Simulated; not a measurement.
# C₂H₈N₂: inputs that go wrong

Aim: try 3 inputs for C₂H₈N₂ as typed, read how each ends, and find what has to change.

Program: an electronic-structure code, Gaussian basis. Level of theory: the settings change from run to run. These are calculated values, not measurements.

### Step 1. The molecule

The geometry comes from an earlier relaxation with PBE0-D4 in a triple-zeta def2 set; it is a stationary point, not always the lowest conformer.

SMILES `CNCN`, 12 atoms, charge 0, spin multiplicity 1.

Atoms are counted from 1 here; the program's logs count them from 0.

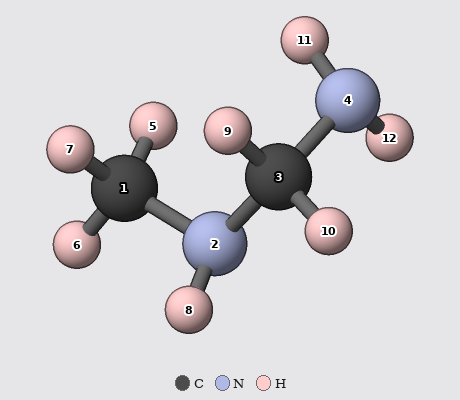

The geometry (carbon dark grey, nitrogen light blue, hydrogen pink); atoms are numbered from 1 in the order of the file.

### Step 2. Attempt 1

File in.yaml:

```yaml
crystal:
  periodic: [false, false, false]
  atoms:
    - {symbol: C, position_ang: [-0.800913, 1.226593, -0.057111]}
    - {symbol: N, position_ang: [-0.142087, 0.160932, 0.854395]}
    - {symbol: C, position_ang: [0.801006, -0.606461, 0.146728]}
    - {symbol: N, position_ang: [0.345444, -1.601372, -0.700179]}
    - {symbol: H, position_ang: [-1.342452, 0.735571, -0.802204]}
    - {symbol: H, position_ang: [-1.429450, 1.809087, 0.594395]}
    - {symbol: H, position_ang: [-0.020761, 1.887535, -0.507113]}
    - {symbol: H, position_ang: [0.268493, 0.696337, 1.597824]}
    - {symbol: H, position_ang: [1.565829, 0.032232, -0.386127]}
    - {symbol: H, position_ang: [1.371836, -1.054883, 0.969515]}
    - {symbol: H, position_ang: [-0.042975, -1.197262, -1.590023]}
    - {symbol: H, position_ang: [-0.467077, -2.097357, -0.303990]}
basis:
  gaussian: {orbitals: def2-TZVP}
magnetization: {spin_polarized: true, initial_magnetization: 0}
hamiltonian: {xc: {name: HF}}
correlation: {method: mp2, frozen_orbitals: {C: 0}}
accuracy: high
output: {forces: true}
```

On the command line:

```sh
$ dft run in.yaml --threads 2 --pin off --events-out ev --progress --plain --max-ram 4352MiB
```

The program printed:

```text
Functional definition: HF
  name "HF"
  cite "Fock, Z. Phys. 61, 126 (1930) doi:10.1007/BF01340294"
  parent pbe
  exchange = exact_x
  correlation = 0
Error: "frozen_orbitals" has no count for N
```

Run time: 0.05 s. Hardware: 2 threads of Arm Neoverse V1, shared host.

**Diagnosis.** Refused before any calculation. Frozen orbitals are typed for one element alone, and the program wants a count for each. Its coordinates are also moved off the relaxed structure. To mend it, leave frozen_orbitals out, or give every element a count that its core really has.

### Step 3. Attempt 2

File in.yaml:

```yaml
crystal:
  periodic: [false, false, false]
  atoms:
    - {symbol: C, position_ang: [-0.755952, 1.220807, -0.003309]}
    - {symbol: N, position_ang: [-0.162825, 0.213370, 0.847834]}
    - {symbol: C, position_ang: [0.835196, -0.607752, 0.183253]}
    - {symbol: N, position_ang: [0.298804, -1.596478, -0.715897]}
    - {symbol: H, position_ang: [-1.349755, 0.744142, -0.787606]}
    - {symbol: H, position_ang: [-1.437130, 1.844697, 0.577907]}
    - {symbol: H, position_ang: [-0.018903, 1.877921, -0.495886]}
    - {symbol: H, position_ang: [0.246851, 0.646570, 1.665470]}
    - {symbol: H, position_ang: [1.553037, -0.002012, -0.395311]}
    - {symbol: H, position_ang: [1.401248, -1.120980, 0.966007]}
    - {symbol: H, position_ang: [-0.084810, -1.169211, -1.548325]}
    - {symbol: H, position_ang: [-0.448861, -2.106275, -0.260135]}
basis:
  gaussian: {orbitals: def2-SVPD}
hamiltonian: {xc: {name: HF}}
correlation: {active_space: {window: {electrons: 40, orbitals: 30}}}
```

Same command.

The program printed:

```text
Functional definition: HF
  name "HF"
  cite "Fock, Z. Phys. 61, 126 (1930) doi:10.1007/BF01340294"
  parent pbe
  exchange = exact_x
  correlation = 0
1424 factors; integrals over basis functions are off by at most 8.2e-4 eV
mean field evaluation 1: about -5143.7917 eV, gradient 3.3e1 eV
mean field evaluation 2: about -5144.1145 eV, gradient 3.3e1 eV
mean field evaluation 4: about -5146.9213 eV, gradient 3.6e0 eV
mean field evaluation 8: about -5146.9639 eV, gradient 1.7e-1 eV
mean field -5146.96404428 eV, -189.1474398896 hartree, gradient 1.4e-6 eV, S^2 0.000000; 0 other end points of the search recorded, 0 dependent functions left out
reference -5146.96404428 eV, -189.1474398896 hartree; 17, 17 occupied and 127, 127 virtual orbitals, 1424 factors
Error: 40 electrons in 30 orbitals form no window around the highest filled level of the reference
```

Wall time 1.4 s (2 threads of Arm Neoverse V1, shared host); peak memory 0.31 GiB.

What is wrong: It ended in an error. The active space doesn't fit the electrons. To mend it, choose a window whose electrons and orbitals fit the reference.

### Step 4. Attempt 3

File in.yaml:

```yaml
crystal:
  periodic: [false, false, false]
  atoms:
    - {symbol: C, position_ang: [-0.774657, 1.211863, -0.028994]}
    - {symbol: N, position_ang: [-0.183236, 0.217104, 0.835124]}
    - {symbol: C, position_ang: [0.832894, -0.556985, 0.178285]}
    - {symbol: N, position_ang: [0.340389, -1.609644, -0.734487]}
    - {symbol: H, position_ang: [-1.361235, 0.743805, -0.803781]}
    - {symbol: H, position_ang: [-1.478065, 1.850279, 0.588608]}
    - {symbol: H, position_ang: [0.003036, 1.875661, -0.471777]}
    - {symbol: H, position_ang: [0.314922, 0.674258, 1.698412]}
    - {symbol: H, position_ang: [1.545604, -0.016308, -0.337777]}
    - {symbol: H, position_ang: [1.396794, -1.084830, 0.977169]}
    - {symbol: H, position_ang: [-0.112903, -1.184544, -1.588544]}
    - {symbol: H, position_ang: [-0.474657, 1.511863, -0.028994]}
basis:
  gaussian: {orbitals: cc-pVTZ, fitting: {mean_field: cc-pVTZ-jkfit}, final_grid: {core_spheres: 20, valence_spheres: 16, degree: 47}}
hamiltonian: {xc: {name: wB97}}
output: {forces: true}
```

The command is unchanged.

The program printed (excerpt; [...] marks lines left out):

```text
Functional definition: wB97
  name "wB97"
  cite "Chai & Head-Gordon, J. Chem. Phys. 128, 084106 (2008) doi:10.1063/1.2834918"
  cite "Becke, J. Chem. Phys. 107, 8554 (1997) doi:10.1063/1.475007"
[...]
  # The coefficients of nought are those of the uniform gas.
[...]
      + integral(e_c_pw_opposite_spin*poly(b97_u_opposite, 1, cos1, cos2, cos3, cos4))
556 factors; integrals over basis functions are off by at most 6.6e-1 eV
556 factors; integrals over basis functions are off by at most 2.5e-6 eV
[...]
mean field -5134.00418102 eV, -188.6711736993 hartree, gradient 2.1e-5 eV, S^2 0.000000; 0 other end points of the search recorded, 0 dependent functions left out
[...]
reference -5134.00417098 eV, -188.6711733305 hartree; 17, 17 occupied and 215, 215 virtual orbitals, 556 factors
Total energy: -5134.00417098 eV, -188.6711733305 hartree
[...]
Atom 2 at     0.832894    -0.556985     0.178285 Å, force    -1.828455    -5.709499    -1.487887 eV/Å
Atom 3 at     0.340389    -1.609644    -0.734487 Å, force    -0.108450     1.793137     0.704319 eV/Å
Atom 4 at    -1.361235     0.743805    -0.803781 Å, force     0.850231     0.318604    -0.186776 eV/Å
Atom 5 at    -1.478065     1.850279     0.588608 Å, force     0.737099    -1.195055    -1.139238 eV/Å
Atom 6 at     0.003036     1.875661    -0.471777 Å, force     1.550963     0.358173    -2.736634 eV/Å
Atom 7 at     0.314922     0.674258     1.698412 Å, force    -1.542102    -0.432314    -2.072318 eV/Å
Atom 8 at     1.545604    -0.016308    -0.337777 Å, force     2.021933     2.814645    -1.415686 eV/Å
Atom 9 at     1.396794    -1.084830     0.977169 Å, force    -0.380026     0.352755    -0.131593 eV/Å
Atom 10 at    -0.112903    -1.184544    -1.588544 Å, force     0.763759    -0.053567     0.961732 eV/Å
Atom 11 at    -0.474657     1.511863    -0.028994 Å, force   184.215777   184.489260     1.919162 eV/Å
Dipole moment:    -0.454318     2.182787     0.258372 e Å
```

It took 7.5 s on 2 threads of Arm Neoverse V1, shared host; peak memory 0.5 GiB.

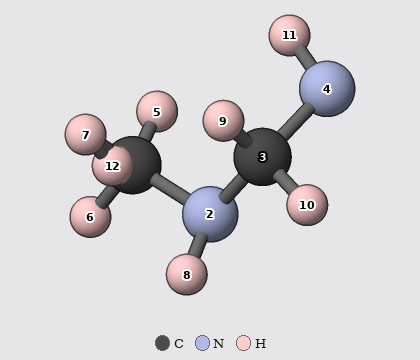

The geometry of this input.

Diagnosis: The run converged, but a converged run isn't a right one. One atom was put on top of another. The shortest distance is 0.42 Å (C1–H12), against 1.01 Å in the relaxed molecule. Its coordinates are also moved off the relaxed structure. Its energy is no property of the relaxed molecule. Cure: restore the atom's position.

### Step 5. Summary

```tsv
attempt	level	ended	cause	time
1	MP2/def2-TZVP	refused	frozen orbitals are typed for one element alone, and the program wants a count for each	0.05 s
2	HF/def2-SVPD	stopped by an error	the active space doesn't fit the electrons	1.4 s
3	wB97/cc-pVTZ	converged	one atom was put on top of another	7.5 s
```

**Reading.** 1 refused, 1 stopped by an error, 1 converged. A refusal costs next to no computing time. The dangerous case is the input that converges on a wrong geometry, charge, spin, basis or grid: often only a look at the input shows it.
